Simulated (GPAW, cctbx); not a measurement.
## How far are the atoms of TiAl from free atoms?

Question: what cutoff and k-mesh do the bonding changes in the structure factors of TiAl need?

**The experiment.** Quantitative convergent-beam electron diffraction near zone axes, 10 to 20 patterns a value, Debye–Waller factors refined with them and taken out (X. Sang, A. Kulovits, G. Wang and J. Wiezorek, arXiv:1210.6381 (2012)). Static X-ray structure factors in e per cell (indices of the two-atom cell; the paper's 001, 110, 111, 002 and 200 of the four-atom cell): 001 8.017 ± 0.007, 100 7.16 ± 0.04, 101 24.3 ± 0.01, 002 22.99 ± 0.04, 110 22.67 ± 0.01.

The cell is fixed at the measured lattice constants. All numbers below are calculated, apart from the measured values cited.

Structure: P4/mmm (no. 123), a = 2.8320 Å, b = 2.8320 Å, c = 4.0700 Å, α = 90.00°, β = 90.00°, γ = 90.00°.

| atom | mult. | x | y | z |
| --- | --- | --- | --- | --- |
| Ti1 | 1 | 0 | 0 | 0 |
| Al1 | 1 | 1/2 | 1/2 | 1/2 |

## Step 1: Density and charge transfer

X-rays see the whole electron density, so the PAW density is rebuilt with its core regions. Subtracting spherical free atoms from the same code cancels the cores and leaves the deformation density Δρ, the part due to bonding.

Settings: PBE, 900 eV, 17×17×12 k-points (along the axes of the calculation cell), Fermi–Dirac width 0.05 eV; primitive cell of 2 atoms.

```console
$ OMP_NUM_THREADS=1 mpirun -n 4 gpaw python run.py > gpaw.log
```

```text
|iter:   1|       0s |  -11.432294 | +0.19 |       |
|iter:   2|       5s |  -11.388940 | -2.20 | -1.17 |
|iter:   3|       9s |  -11.246598 | -1.27 | -1.21 |
...
|iter:   7|      26s |  -11.254512c| -5.65 | -3.39 |
|iter:   8|      30s |  -11.254514c| -6.62 | -3.79 |
|iter:   9|      35s |  -11.254514c| -7.90c| -4.70c|
```

```text
grid (40, 40, 60)  electrons 35.000  moved by bonding 0.393 e
deformation density beyond 0.5 A of the nuclei: max 0.246, min -0.309 e/A^3
atom        x       y       z   Voronoi charge  moment
Ti1    0.0000  0.0000  0.0000      0.003       0.00
Al2    0.5000  0.5000  0.5000     -0.003       0.00
mean inner potential of superposed free atoms 20.810 V
total magnetic moment 0.000 muB
```

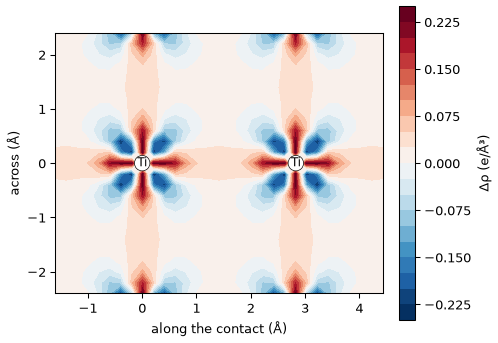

Deformation density in a plane through the shortest contact of the Ti atom at the origin; red gains electrons, blue loses them.

Hardly any net charge crosses the Voronoi midplanes, which need not mean no transfer: free-atom tails already reach into the neighbours' cells. Along the shortest contact from the Ti atom at the map's origin, Ti–Ti at 2.83 Å, Δρ is +0.04 e/Å³ at the midpoint; the highest value on the line, +0.26, lies at the edge of the range, 0.5 Å from Ti, and is an atomic rather than a bond feature: little piles up between the atoms, as is usual in a metallic crystal, which this run finds. At the midpoints of other shortest contacts it is +0.02 (Al–Al, 2.83 Å) and +0.01 (Ti–Al, 2.85 Å) e/Å³. Point values carry grid noise of about 0.01 e/Å³. The run needed 9 iterations, 51 s on 4 cores of Arm Neoverse N1 (shared host), peak memory 1 GiB.

## Step 2: Structure factors

The Fourier components of Δρ, added to those of the free atoms, give the static X-ray structure factors; the Mott–Bethe relation turns them into the Fourier components V of the potential that fast electrons feel.

```text
static structure factors of the conventional cell: F in electrons, V (Mott-Bethe) in volts
   h  k  l      d  |F| table  |F| free   |F| DFT   change   |V| free  |V| DFT  change %
   0  0  1  4.0700     7.910     7.895     8.007    0.112     2.569    2.310    -10.1
   1  0  0  2.8320     7.224     7.163     7.087   -0.076     2.069    2.155      4.1
   1  0  1  2.3246    24.523    24.471    24.322   -0.149     7.989    8.102      1.4
   0  0  2  2.0350    23.211    23.161    23.041   -0.121     6.884    6.954      1.0
   1  1  0  2.0025    23.046    22.998    22.772   -0.226     6.758    6.886      1.9
   1  1  1  1.7968     5.658     5.646     5.621   -0.025     1.520    1.532      0.7
   1  0  2  1.6526     5.288     5.291     5.348    0.057     1.422    1.400     -1.5
   1  1  2  1.4273    19.257    19.237    19.249    0.012     4.509    4.506     -0.1
   2  0  0  1.4160    19.161    19.141    19.241    0.099     4.465    4.437     -0.6
   0  0  3  1.3567     4.415     4.446     4.440   -0.006     1.177    1.179      0.1
   2  0  1  1.3374     4.355     4.388     4.402    0.013     1.158    1.155     -0.3
   2  1  0  1.2665     4.137     4.176     4.106   -0.070     1.087    1.102      1.4
```

The largest X-ray change is -0.23 e on 110, 1.0 % of |F|. For electrons V goes as (Z − F)/g², so a change of F counts against Z − F, which is small at low angle and wherever the atoms' terms cancel: |V| of 001 moves by -10.1 % (2.57 to 2.31 V) against +1.4 % in |F|. The last three rows still change by up to 0.07 e; the table stops while the angles are still low. The tabulated Hartree–Fock atoms differ from the free DFT atoms by up to 0.06 e, so the choice of reference atom matters too.

Against the measurement (e per cell):

```
hkl  measured   s.u.  free atoms     PBE   error
001     8.017  0.007       7.895   8.007  -0.010
100      7.16   0.04       7.163   7.087  -0.073
101      24.3   0.01      24.471  24.322  +0.022
002     22.99   0.04      23.161  23.041  +0.051
110     22.67   0.01      22.998  22.772  +0.102
```

R = Σ|ΔF|/ΣF goes from 0.93 % for free atoms to 0.30 % with bonding; the worst miss is 110, +0.102 e, 10.2 s.u.

## Step 3: Convergence

Cheaper settings are set against the first, tightest run to find what the result needs. Some rows differ from it in more than one setting, so each label gives them all, and single effects show between rows that share the rest.

| run | ΔF 110 (e) | ΔF 101 (e) | ΔF 002 (e) | q(Al) (e) | moved (e) | R vs measured (%) | time |
| --- | --- | --- | --- | --- | --- | --- | --- |
| 900 eV 17×17×12 | -0.226 | -0.149 | -0.121 | -0.003 | 0.393 | 0.30 | 51 s |
| 200 eV 14×14×10 | -0.244 | -0.166 | -0.138 | -0.020 | 0.398 | 0.27 | 13 s |
| 300 eV 14×14×10 | -0.231 | -0.154 | -0.125 | -0.005 | 0.394 | 0.29 | 14 s |
| 400 eV 14×14×10 | -0.227 | -0.151 | -0.121 | -0.004 | 0.394 | 0.30 | 18 s |
| 550 eV 14×14×10 | -0.226 | -0.150 | -0.121 | -0.003 | 0.393 | 0.30 | 24 s |
| 700 eV 2×2×2 | -0.303 | -0.178 | -0.037 | -0.006 | 0.459 | 0.32 | 7.8 s |
| 700 eV 4×4×3 | -0.224 | -0.144 | -0.153 | -0.009 | 0.385 | 0.29 | 8.1 s |
| 700 eV 6×6×4 | -0.229 | -0.153 | -0.122 | -0.008 | 0.389 | 0.31 | 11 s |
| 700 eV 9×9×7 | -0.227 | -0.150 | -0.117 | -0.002 | 0.394 | 0.31 | 15 s |
| 700 eV 14×14×10 width 0.2 | -0.215 | -0.150 | -0.131 | -0.001 | 0.379 | 0.30 | 33 s |
| 700 eV 14×14×10 width 0.5 | -0.183 | -0.140 | -0.147 | +0.006 | 0.333 | 0.31 | 34 s |

Within 0.01 e of the base on all three: 700 eV 6×6×4, 300 eV 14×14×10, 700 eV 9×9×7, 400 eV 14×14×10 and 550 eV 14×14×10; the cheapest takes 0.22 of the base's time. The largest error, 0.084 e, comes with 700 eV 2×2×2. The moved charge is off by up to 17 % among these runs. Times are from shared hosts.

## Step 4: Answer

Bonding moves 0.39 e in the primitive cell of TiAl and changes the structure factors of the conventional cell in the table above by at most 0.23 e (110, 1.0 %), and among reflections above 2 % of the strongest by up to 1.7 % (210). That takes R against the measured values from 0.93 to 0.30 %, though 100 gets worse. The shortest bond, Ti–Ti, has Δρ = +0.04 e/Å³ at its midpoint, with no localised bond charge. Within 0.01 e of the base on all three: 700 eV 6×6×4, 300 eV 14×14×10, 700 eV 9×9×7, 400 eV 14×14×10 and 550 eV 14×14×10; the cheapest takes 0.22 of the base's time. The largest error, 0.084 e, comes with 700 eV 2×2×2. The moved charge is off by up to 17 % among these runs. Limits: static density, frozen cores, no spin–orbit coupling.

[Outputs are excerpts: Python notices, other lines and further rows are left out; steps that failed or that the build refused (PBEsol, TPSS) are not shown.]

[Logs are printed without paths, hosts, clocks, repeated set-up lines and the standing remarks that a program may print on its own settings, such as how far it seeks lower states.]
